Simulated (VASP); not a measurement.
# PbTe: electron bands by LDA, PBE and r²SCAN

PbTe, cubic, space group Fm3̄m (No. 225), with a = 6.462 Å. The same cell and path were run with LDA, PBE and r²SCAN in VASP. Each set has its zero at its own valence-band top.

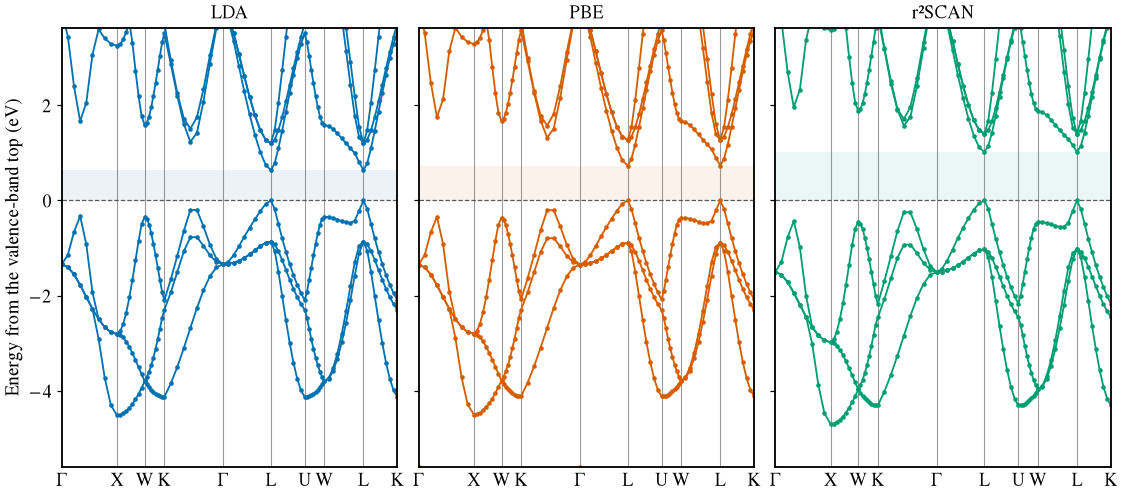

| functional | gap on the path (eV) | smallest vertical gap (eV) | valence top | conduction bottom |
| --- | --- | --- | --- | --- |
| LDA | 0.64 | 0.64 | L | L |
| PBE | 0.74 | 0.74 | L | L |
| r²SCAN | 1.02 | 1.02 | L | L |

r²SCAN gives the widest gap on this path, 1.02 eV, and LDA the narrowest, 0.64 eV: 0.38 eV apart. Both band edges stay at the same points. Spin–orbit coupling is left out; with Pb and Te in the crystal it would split and shift some of these bands, gaps included.

Unless a measurement is named, the values are calculated.

Run times and hardware (VASP, SCF and bands, TePb, 2 atoms, k-mesh 6×6×6, cutoff 350 eV), all on 4 MPI ranks of AMD EPYC 9R14 (Zen 4), shared host:

| level | wall time |
| --- | --- |
| LDA | 10 s |
| PBE | 11 s |
| r2SCAN | 47 s |
